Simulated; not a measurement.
# Work function of Cu(110): what the settings cost and change

Aim: the numerical settings behind the work function of Cu(110), with the cost of each.

Calculated with an electronic-structure code; plane-wave DFT, PBE, built-in PAW.

Experimental background.

For Cu (clean (110) face, a compiled value), “Anisotropic work function of elemental crystals” (2019, arxiv:1902.07811) quotes earlier work: work function (clean (110) face, a compiled value) 4.56 eV.

## Step 1: Starting point

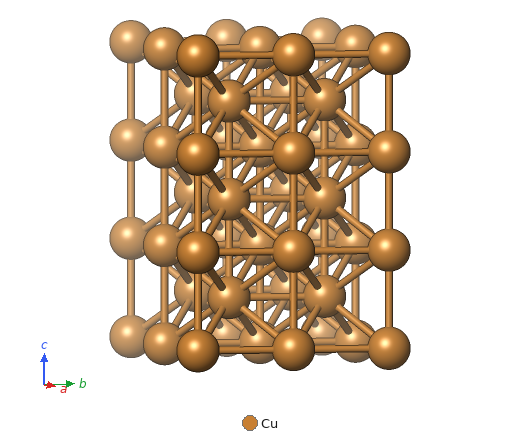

The cell as given, from the side, with the c axis up (copper orange). 2×2×1 cells are drawn. Some periodic images of atoms are drawn too.

The cell holds 7 atoms: 7 Cu. Cell: a = 3.610 Å, b = 2.553 Å, c = 25.658 Å, α = 90.0°, β = 90.0°, γ = 90.0°. Vacuum lies along c.

Coordinates:

```cif
data_structure
_symmetry_space_group_name_H-M 'P 1'
_symmetry_Int_Tables_number 1
_cell_length_a 3.6100
_cell_length_b 2.5527
_cell_length_c 25.6580
_cell_angle_alpha 90.000
_cell_angle_beta 90.000
_cell_angle_gamma 90.000
_cell_volume 236.44
loop_
_atom_site_label
_atom_site_type_symbol
_atom_site_fract_x
_atom_site_fract_y
_atom_site_fract_z
_atom_site_occupancy
Cu1 Cu 0.00000 0.00000 0.35077 1
Cu2 Cu 0.50000 0.50000 0.40051 1
Cu3 Cu 0.00000 0.00000 0.45026 1
Cu4 Cu 0.50000 0.50000 0.50000 1
Cu5 Cu 0.00000 0.00000 0.54974 1
Cu6 Cu 0.50000 0.50000 0.59949 1
Cu7 Cu 0.00000 0.00000 0.64923 1
```

## Step 2: Run, setting cutoff 200 eV

A work function rests on the faint tail of the density, so the SCF threshold is tight. The cutoff is raised first; then mesh and smearing are varied at the default cutoff.

Input file input.yaml:

```yaml
crystal:
  lattice:
    - [3.61, 0.0, 0.0]
    - [0.0, 2.5526554801, 0.0]
    - [0.0, 0.0, 25.6579664403]
  atoms:
    - { symbol: Cu, position: [0.0, 0.0, 0.3507682505] }
    - { symbol: Cu, position: [0.5, 0.5, 0.400512167] }
    - { symbol: Cu, position: [0.0, 0.0, 0.4502560835] }
    - { symbol: Cu, position: [0.5, 0.5, 0.5] }
    - { symbol: Cu, position: [0.0, 0.0, 0.5497439165] }
    - { symbol: Cu, position: [0.5, 0.5, 0.599487833] }
    - { symbol: Cu, position: [0.0, 0.0, 0.6492317495] }
kpoints:
  mp_grid: { grid: [11, 16, 1] }
hamiltonian:
  xc: pbe
scf:
  occupations: { method: fermi_dirac, width: 0.1 }
  convergence: { dr2_threshold: 1.0e-09 }
efield:
  axis: 3
  dipole_correction: true
  ramp_position: 0.97
  ramp_width: 0.06
basis:
  ecutwfc: "200 eV"
output:
  write_potential: true
  write_density: true
  volumetric_format: npy
  elf: true
```

Started as:

```console
dft run input.yaml --threads 2 --pin off --max-ram 3072MiB --backend cpu --events-out ev --progress --plain --runs-dir out
```

Numbers of over 12 decimals in the logs are rounded to 6 here.

What it wrote:

```text
Warning: basis.ecutwfc = 200 eV is below the records' recommended 420 eV, and the density's cutoff is lower with it unless basis.ecutrho_ratio is high enough to keep the records' density cutoff: compare with a run at a higher cutoff
Warning: basis.ecutrho_ratio 4 (ecutrho = 800 eV, dense FFT grid 18×12×120): the grid does not resolve the core-correction charge of Cu (measure 0.11 e/Å^2.5); warned from 0.08. The energy and each atom's force then go with where the atoms sit on the grid: [figures from the program's tests cut] If this deck is also warned that a cutoff or its ratio is below what is recommended, mend that before anything below. First try basis.xc_grid, which is 1 on this run (the dense grid itself), where it is not refused (2, then 3). Above 1 the core-correction charge is laid on the exchange–correlation grid, and this warning is never given, whether or not the level is enough: [rest of the remark cut]
Engine: dft, aarch64-unknown-linux-gnu
Pseudopotentials: kind: paw
Pseudopotential: Cu, paw, valence charge 19, recommended cutoff 420 eV (normal), Cu.paw
Functional definition: PBE
  parameter kappa = 0.804
  parameter beta = 0.066725
  exchange = pbe_x(kappa = kappa, mu = beta*pi^2/3)
  correlation = pbe_c(beta = beta)
Crystal: 7 atoms, lattice volume = 236.440 Å³
Basis set: ecut = 200 eV, 1459 PW (Γ)
Bands: 80, of which v1, the nominal top of the filled ones, is band 67 counted from 1 (66 counted from 0)
Symmetry: 4 space group operations
k-points: 54 of 176
Non-local potential: Cu, projectors of the file, l = 0: 3, l = 1: 2, l = 2: 3, l = 3: 1
PAW form: soft (Blöchl's): semilocal exchange-correlation on the pseudo side does not see the compensation charge
PAW one-centre angular grid: Cu, 590 points (default); XC on 64 Gauss nodes
Initial density: superposition of atomic densities (neutral atoms: chi_scale 0, normalization atom), corrected by the library's trained network
Initial wavefunctions: pseudopotential atomic-orbital guess
Functional: x = pbe(κ = 0.804, μ = 0.219515), c = pbe(β = 0.066725)
SCF iter   1: F=—  HF=-46286.894713 eV  |F-HF|=—  |Δ(HF+E_count)|=         —  Δρ=1.38e-1  dr2=1.81e1  ethr=1.77e-3  p=0.000 e·Å  D=1.00e-13 V/Å  ΔV_dip=-0.00 eV  dr2_dipole=4.87e-10  V_vac-E_F(+/−)=3.85/3.85 eV  ⟨swp⟩=7.5  Hψ=17680  notcnv=0  defer=84
efield: sawtooth ramp at fractional position 0.9700 (set: `efield.ramp_position`, or a place that a band, a saddle search or an elastic batch's reference lends), width 0.0600; the density the first Hamiltonian is built on has a dipole p = 0.000 e·Å; the dipole correction subtracts the counter field D = 1.00e-13 V/Å, which shifts the + side's vacuum level by -0.00 eV against the − side's; the planar-averaged density in the ramp window peaks in size at 2.2e-3 e/Å³
preconditioner: auto → LDOS  [metal: Δε(μ)=0.016 eV  Ē_g=7.646 eV  σ=0.100 eV  W_gap=0.04  n_scr=56 (ndim 8)  ℏωp=21.2 eV  f_vac=0.597  D(μ)=2.42/eV (n_scr^D=10)  β→1.0]
SCF iter   2: F=—  HF=-46321.131048 eV  |F-HF|=—  |Δ(HF+E_count)|=    3.42e1  Δρ=3.14e-1  dr2=1.19e2  ethr=1.77e-3  p=-0.000 e·Å  D=-9.22e-6 V/Å  ΔV_dip=0.00 eV  dr2_dipole=1.06e-8  V_vac-E_F(+/−)=5.82/5.83 eV  ⟨swp⟩=3.9  Hψ=14951  notcnv=0  defer=216  recentre
SCF iter   3: F=—  HF=-46268.750686 eV  |F-HF|=—  |Δ(HF+E_count)|=    5.24e1  Δρ=1.55e-2  dr2=6.69e-1  ethr=1.77e-3  p=0.000 e·Å  D=5.21e-6 V/Å  ΔV_dip=-0.00 eV  dr2_dipole=4.81e-9  V_vac-E_F(+/−)=5.27/5.28 eV  ⟨swp⟩=3.1  Hψ=11579  notcnv=0  defer=240
SCF iter   4: F=—  HF=-46269.549780 eV  |F-HF|=—  |Δ(HF+E_count)|=   7.99e-1  Δρ=6.86e-2  dr2=8.93e0  ethr=5.03e-4  p=-0.000 e·Å  D=-6.48e-6 V/Å  ΔV_dip=0.00 eV  dr2_dipole=2.77e-8  V_vac-E_F(+/−)=3.30/3.30 eV  ⟨swp⟩=2.8  Hψ=7699  notcnv=0  defer=210
SCF iter   5: F=—  HF=-46268.001932 eV  |F-HF|=—  |Δ(HF+E_count)|=    1.55e0  Δρ=1.69e-2  dr2=3.88e-1  ethr=5.03e-4  p=0.000 e·Å  D=2.91e-6 V/Å  ΔV_dip=-0.00 eV  dr2_dipole=1.62e-11  V_vac-E_F(+/−)=4.74/4.74 eV  ⟨swp⟩=2.6  Hψ=8870  notcnv=0  defer=217
SCF iter   6: F=—  HF=-46267.911598 eV  |F-HF|=—  |Δ(HF+E_count)|=   9.03e-2  Δρ=2.50e-3  dr2=8.18e-3  ethr=2.92e-4  p=0.000 e·Å  D=1.79e-6 V/Å  ΔV_dip=-0.00 eV  dr2_dipole=4.60e-10  V_vac-E_F(+/−)=4.86/4.86 eV  ⟨swp⟩=2.0  Hψ=6934  notcnv=0  defer=219
SCF iter   7: F=—  HF=-46267.910750 eV  |F-HF|=—  |Δ(HF+E_count)|=   8.48e-4  Δρ=1.53e-3  dr2=3.41e-3  ethr=6.15e-6  p=0.000 e·Å  D=3.81e-7 V/Å  ΔV_dip=-0.00 eV  dr2_dipole=2.04e-11  V_vac-E_F(+/−)=4.89/4.90 eV  ⟨swp⟩=2.5  Hψ=8721  notcnv=0  defer=222
SCF iter   8: F=—  HF=-46267.910234 eV  |F-HF|=—  |Δ(HF+E_count)|=   5.16e-4  Δρ=3.75e-4  dr2=2.11e-4  ethr=2.56e-6  p=0.000 e·Å  D=1.01e-7 V/Å  ΔV_dip=-0.00 eV  dr2_dipole=6.63e-12  V_vac-E_F(+/−)=4.88/4.89 eV  ⟨swp⟩=2.0  Hψ=6337  notcnv=0  defer=222
SCF iter   9: F=—  HF=-46267.910369 eV  |F-HF|=—  |Δ(HF+E_count)|=   1.35e-4  Δρ=1.83e-4  dr2=4.74e-5  ethr=1.59e-7  p=0.000 e·Å  D=7.38e-9 V/Å  ΔV_dip=-0.00 eV  dr2_dipole=1.13e-13  V_vac-E_F(+/−)=4.88/4.89 eV  ⟨swp⟩=2.3  Hψ=8130  notcnv=0  defer=222
SCF iter  10: F=—  HF=-46267.910351 eV  |F-HF|=—  |Δ(HF+E_count)|=   1.79e-5  Δρ=6.51e-5  dr2=6.30e-6  ethr=3.57e-8  p=-0.000 e·Å  D=-2.19e-8 V/Å  ΔV_dip=0.00 eV  dr2_dipole=9.20e-14  V_vac-E_F(+/−)=4.88/4.89 eV  ⟨swp⟩=2.1  Hψ=5903  notcnv=0  defer=222
SCF iter  11: F=—  HF=-46267.910348 eV  |F-HF|=—  |Δ(HF+E_count)|=   2.30e-6  Δρ=2.19e-5  dr2=7.75e-7  ethr=4.74e-9  p=0.000 e·Å  D=1.30e-8 V/Å  ΔV_dip=-0.00 eV  dr2_dipole=4.91e-14  V_vac-E_F(+/−)=4.88/4.89 eV  ⟨swp⟩=2.1  Hψ=6242  notcnv=0  defer=222
SCF iter  12: F=—  HF=-46267.910348 eV  |F-HF|=—  |Δ(HF+E_count)|=   7.04e-8  Δρ=7.06e-6  dr2=8.93e-8  ethr=5.82e-10  p=0.000 e·Å  D=5.15e-9 V/Å  ΔV_dip=-0.00 eV  dr2_dipole=3.77e-14  V_vac-E_F(+/−)=4.88/4.89 eV  ⟨swp⟩=2.2  Hψ=6473  notcnv=0  defer=222
SCF iter  13: F=-46267.910348 eV  HF=-46267.910348 eV  |F-HF|=3.27e-10  |Δ(HF+E_count)|=   1.84e-8  Δρ=4.52e-7  dr2=4.87e-10  ethr=1.00e-12  p=0.000 e·Å  D=3.38e-9 V/Å  ΔV_dip=-0.00 eV  dr2_dipole=5.18e-15  V_vac-E_F(+/−)=4.88/4.89 eV  ⟨swp⟩=11.7  Hψ=19304  notcnv=0
WARN: efield: at this solve's end the planar-averaged density reaches 2.27e-3 e/Å³ inside the ramp window [0.9310, 0.0690] (bound 1e-5 e/Å³), and -2.01e-3 e/Å³ on another of its planes; by the running means of the window's planes the mean density over a ramp is at most 4.44e-4 e/Å³, which is held to the bound (the quickstart, § The vacuum guard, A window that rings); the window's nearer edge stands 7.23 Å from this solve's nearest atom along the axis. Its work functions, free energy, forces, stress, dipole, levels and responses can be off, and this figure does not tell by how much. The cell may have no vacuum along `efield.axis`. [rest of the remark cut]
SCF 1 converged in 13 iterations: F = -46267.910348 eV  dr2 = 4.87e-10
  greatest PAW one-centre occupation: 1.020 electrons in one spin orbital (limit 2), on the Cu atom at site 6 (counted from 0), in its partial waves of l = 1
WARN: The output density's exchange-correlation potential varies sharply where the density is thin. Do not read a vacuum level from v_tot or v_xc, or from such a field of the output density. On a cell that repeats whose density bears no net charge and no dipole along the vacuum's axis use v_es (v_loc + v_h of the components); under efield.dipole_correction with no amplitude use v_es + v_field, which holds any externa [...]
SCF converged after 13 iterations
Free energy (F): -46267.910348 eV
Harris-Foulkes:  -46267.910348 eV  (|F-HF|=3.27e-10)
Internal energy: -46267.859008 eV  (E = F + TS)
E sigma→0 (E₀):  -46267.884678 eV
Entropy (-TS):   -0.051340 eV (-7.334 meV/atom)
Fermi energy:    2.575795 eV
Dipole field:    D = -0.000000 V/Å  (p = -0.000000 e·Å, saw-weighted, corrected)
Work function:   Φ+ = 4.8836 eV (in doubt: plateau slope 4.4e-2 eV/Å)   Φ− = 4.8896 eV (in doubt: plateau slope 3.9e-2 eV/Å)
Levels:          The Fermi level and band energies are counted from a zero that moves with the ramp; work functions are not
Vacuum region:   at the solve's end the planar-averaged density reaches 2.27e-3 e/Å³ inside the ramp window [0.9310, 0.0690] (bound 1e-5 e/Å³), and -2.01e-3 e/Å³ on another of its planes; by the running means of the window's planes the mean density over a ramp is at most 4.44e-4 e/Å³, which is held to the bound (the quickstart, § The vacuum guard, A window that rings)
--- Per-component energies (eV) ---
  E_band       = -4572.581472
  E_kinetic    = 2260.784795
  E_local      = -346576.574212  (includes V_loc(G=0)·N_el)
  E_nonlocal   = 3382.330714
  E_hartree    = 170837.299942
  E_xc         = -619.786536
  E_vxc        = -798.841342  (∫ρ·V_xc dr)
  E_paw        = -12283.120894  (= ΣΔE_a)
  E_vpaw       = -4514.854753  (= ΣTr[D̂ρ^β])
  E_aug_tail   = -0.035814  (compensation charges beyond the density's cutoff)
  E_efield     = 0.000000  (sawtooth field / dipole correction)
  E_vefield    = 0.000000  (∫n·V_field dr)
  E_ewald      = 136731.242997
  E_smearing   = -0.051340  (= −TS)
  E_closure    = 0.000000  (closes the sum)
  Σ components = -46267.910348   (vs F -46267.910348, Δ=0.00e0)
--- Band table (eV; the first three rows and the last of 54) ---
  k-point 0: bands = [... 63 lower, -0.2617, -0.2300, -0.2138, 0.9835, 2.9676, 5.0554, 5.7426, 6.2764, ... 9 higher]
  k-point 1: bands = [... 63 lower, -0.2637, -0.2155, -0.2059, 1.0242, 3.0219, 5.1142, 5.9824, 6.3564, ... 9 higher]
  k-point 2: bands = [... 63 lower, -0.3532, -0.2775, -0.2236, 1.2284, 3.2933, 5.3891, 6.4637, 6.6231, ... 9 higher]
  k-point 53: bands = [... 63 lower, 3.0126, 3.0818, 4.5506, 4.7526, 6.5001, 6.6909, 6.7913, 6.9206, ... 9 higher]
```

The job ended after 79 s (2 threads of Arm Neoverse N1, shared host; peak memory 0.57 GiB).

This step gave:

| Item | Value |
| --- | --- |
| energy at zero smearing | -46267.8847 eV |
| work function, upper face | 4.884 eV |

Running mean over 1.276 Å of the planar mean; the ramp of the sawtooth is left out. The electron's electrostatic potential energy less the Fermi level by z:

| z (Å) | electron's electrostatic potential energy less the Fermi level (eV) |
| --- | --- |
| 4 | 4.72 |
| 6 | 4.43 |
| 8 | 0.926 |
| 10 | -7.81 |
| 12 | -7.84 |
| 14 | -7.84 |
| 16 | -7.74 |
| 18 | 2.89 |
| 20 | 4.50 |
| 22 | 4.75 |

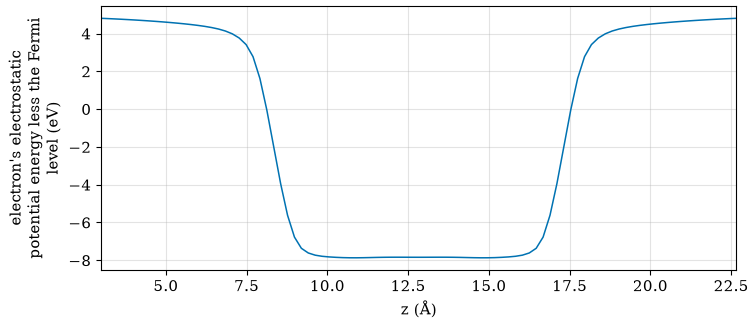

Electron's electrostatic potential energy less the Fermi level against z.

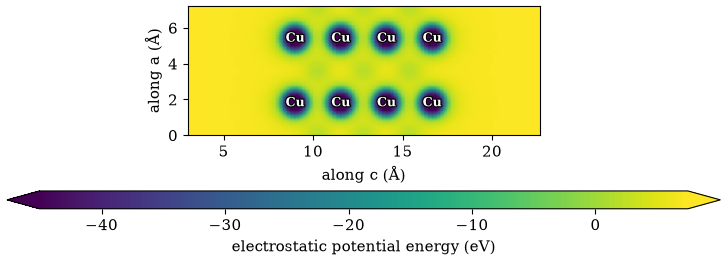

Electrostatic potential energy in the ca plane at fractional y = 0.000, with atoms of Cu within 0.2 Å of it. With pseudopotentials it is smooth inside the atoms' cores, unlike the true potential. The map starts off the cell's origin, so that atoms lie inside it. The far vacuum is left out of the map.

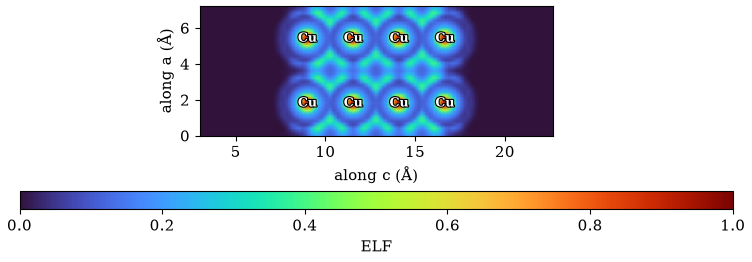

ELF in the ca plane at fractional y = 0.000, with atoms of Cu within 0.2 Å of it. It is the smooth field of the valence electrons, not physical close to the nuclei. The map starts off the cell's origin, so that atoms lie inside it. The far vacuum is left out of the map.

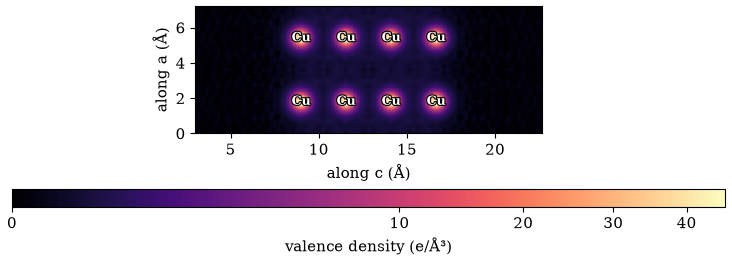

Valence density in the ca plane at fractional y = 0.000, with atoms of Cu within 0.2 Å of it. It is the smooth field of the valence electrons, not physical close to the nuclei. The map starts off the cell's origin, so that atoms lie inside it. The colour scale is stretched toward low values. The far vacuum is left out of the map.

The work function is 4.884 eV. The program marks this work function as in doubt.

## Step 3: Run

input.yaml, as its differences from that of step 2:

```diff
@@ -26,3 +26,3 @@
 basis:
-  ecutwfc: "200 eV"
+  ecutwfc: "300 eV"
 output:
@@ -31,2 +31 @@
   volumetric_format: npy
-  elf: true
```

What it wrote:

```text
[...]
Crystal: 7 atoms, lattice volume = 236.440 Å³
Basis set: ecut = 300 eV, 2809 PW (Γ)
Bands: 80, of which v1, the nominal top of the filled ones, is band 67 counted from 1 (66 counted from 0)
Symmetry: 4 space group operations
k-points: 54 of 176
[...]
k-point 0: bands = [... 63 lower, 1.4730, 1.6107, 1.6315, 1.9654, 3.3793, 5.3539, 5.3714, 6.8633, ... 9 higher]
  k-point 1: bands = [... 63 lower, 1.4495, 1.5749, 1.6276, 2.0102, 3.4636, 5.4642, 5.5621, 6.9520, ... 9 higher]
  k-point 2: bands = [... 63 lower, 1.4523, 1.5100, 1.6299, 2.1298, 3.7073, 5.7347, 6.1153, 7.2166, ... 9 higher]
  k-point 53: bands = [... 63 lower, 2.9557, 3.0747, 4.6036, 4.8407, 6.5520, 6.9344, 7.1255, 7.1585, ... 9 higher]
[key lines of the parts left out:]
SCF converged after 13 iterations
Free energy (F): -46372.544301 eV
Fermi energy:    3.064140 eV
Dipole field:    D = -0.000000 V/Å  (p = -0.000000 e·Å, saw-weighted, corrected)
Work function:   Φ+ = 4.3162 eV   Φ− = 4.3163 eV
```

It took 2.4 min on 2 threads; peak memory 0.82 GiB.

The work function is 4.316 eV, -0.567 eV from the run “cutoff 200 eV”, at 1.7 times its CPU time.

## Step 4: Slab

input.yaml, as its differences from that of step 3:

```diff
@@ -26,3 +26,3 @@
 basis:
-  ecutwfc: "300 eV"
+  ecutwfc: "420 eV"
 output:
```

What it wrote:

```text
[...]
Crystal: 7 atoms, lattice volume = 236.440 Å³
Basis set: ecut = 420 eV, 4649 PW (Γ)
Bands: 80, of which v1, the nominal top of the filled ones, is band 67 counted from 1 (66 counted from 0)
Symmetry: 4 space group operations
k-points: 54 of 176
[...]
k-point 0: bands = [... 63 lower, 1.5572, 1.6815, 1.7134, 2.0128, 3.4003, 5.3281, 5.3863, 6.9643, ... 9 higher]
  k-point 1: bands = [... 63 lower, 1.5249, 1.6446, 1.6955, 2.0556, 3.4832, 5.4789, 5.5326, 7.0526, ... 9 higher]
  k-point 2: bands = [... 63 lower, 1.5273, 1.5776, 1.7004, 2.1752, 3.7252, 5.7489, 6.0888, 7.3154, ... 9 higher]
  k-point 53: bands = [... 63 lower, 2.9497, 3.0715, 4.5976, 4.8355, 6.5386, 6.9234, 7.0884, 7.1212, ... 9 higher]
[key lines of the parts left out:]
SCF converged after 11 iterations
Free energy (F): -46374.415075 eV
Fermi energy:    3.082597 eV
Dipole field:    D = -0.000000 V/Å  (p = -0.000000 e·Å, saw-weighted, corrected)
Work function:   Φ+ = 4.3170 eV   Φ− = 4.3170 eV
```

Elapsed: 2.9 min, on 2 threads; peak memory 1.2 GiB.

The work function is 4.317 eV, -0.567 eV from the run “cutoff 200 eV”, at 2.2 times its CPU time.

## Step 5: Run

input.yaml, as its differences from that of step 4:

```diff
@@ -26,3 +26,3 @@
 basis:
-  ecutwfc: "420 eV"
+  ecutwfc: "600 eV"
 output:
```

What it wrote:

```text
[...]
Crystal: 7 atoms, lattice volume = 236.440 Å³
Basis set: ecut = 600 eV, 7875 PW (Γ)
Bands: 80, of which v1, the nominal top of the filled ones, is band 67 counted from 1 (66 counted from 0)
Symmetry: 4 space group operations
k-points: 54 of 176
[...]
k-point 0: bands = [... 63 lower, 1.5557, 1.6800, 1.7119, 2.0117, 3.3994, 5.3277, 5.3853, 6.9636, ... 9 higher]
  k-point 1: bands = [... 63 lower, 1.5235, 1.6431, 1.6940, 2.0544, 3.4823, 5.4778, 5.5322, 7.0520, ... 9 higher]
  k-point 2: bands = [... 63 lower, 1.5259, 1.5761, 1.6989, 2.1741, 3.7243, 5.7479, 6.0883, 7.3148, ... 9 higher]
  k-point 53: bands = [... 63 lower, 2.9490, 3.0707, 4.5967, 4.8346, 6.5375, 6.9225, 7.0878, 7.1206, ... 9 higher]
[key lines of the parts left out:]
SCF converged after 11 iterations
Free energy (F): -46374.437533 eV
Fermi energy:    3.081690 eV
Dipole field:    D = -0.000000 V/Å  (p = -0.000000 e·Å, saw-weighted, corrected)
Work function:   Φ+ = 4.3164 eV   Φ− = 4.3164 eV
```

Wall time 4.8 min (2 threads); peak memory 1.8 GiB; 8.4 min of CPU time.

The work function is 4.316 eV, -0.001 eV from the run “cutoff 420 eV”, at 1.7 times its CPU time.

## Step 6: Run

input.yaml, as its differences from that of step 5:

```diff
@@ -14,3 +14,3 @@
 kpoints:
-  mp_grid: { grid: [11, 16, 1] }
+  mp_grid: { grid: [2, 3, 1] }
 hamiltonian:
@@ -25,4 +25,2 @@
   ramp_width: 0.06
-basis:
-  ecutwfc: "600 eV"
 output:
```

What it wrote:

```text
[...]
Crystal: 7 atoms, lattice volume = 236.440 Å³
Basis set: ecut = 420 eV, 4649 PW (Γ)
Bands: 80, of which v1, the nominal top of the filled ones, is band 67 counted from 1 (66 counted from 0)
Symmetry: 4 space group operations
k-points: 4 of 6
[...]
k-point 0: bands = [... 63 lower, 1.7469, 1.9143, 1.9470, 2.1400, 3.5136, 5.4712, 5.5733, 6.8873, ... 9 higher]
  k-point 1: bands = [... 63 lower, 1.7933, 1.8529, 1.8862, 3.4328, 5.5139, 6.8937, 7.1713, 8.4606, ... 9 higher]
  k-point 2: bands = [... 63 lower, 1.8123, 1.8338, 1.8701, 1.8767, 2.0580, 2.4196, 2.8797, 4.3172, ... 9 higher]
  k-point 3: bands = [... 63 lower, 2.3753, 2.5207, 3.2407, 3.6039, 4.5209, 5.2863, 6.4436, 7.0035, ... 9 higher]
[key lines of the parts left out:]
SCF converged after 14 iterations
Free energy (F): -46374.768454 eV
Fermi energy:    3.013441 eV
Dipole field:    D = 0.000003 V/Å  (p = 0.000004 e·Å, saw-weighted, corrected)
Work function:   Φ+ = 4.2421 eV   Φ− = 4.2421 eV
```

The job ended after 17 s (2 threads; peak memory 0.47 GiB).

The work function is 4.242 eV, -0.075 eV from the run “cutoff 420 eV”, at 0.073 times its CPU time.

[end of part 1 of 2]

[Logs are printed without paths, hosts, clocks, repeated set-up lines and the standing remarks that a program may print on its own settings, such as how far it seeks lower states.]

[Hosts, paths, dates, database ids (printed as entryN), source tags and the programs' standing remarks are cut or masked in the printed files.]

[Maps of the electrostatic potential energy from the program leave out the sawtooth potential of an applied field or a dipole correction, so their vacuum need not be flat; planar profiles and work functions include it.]
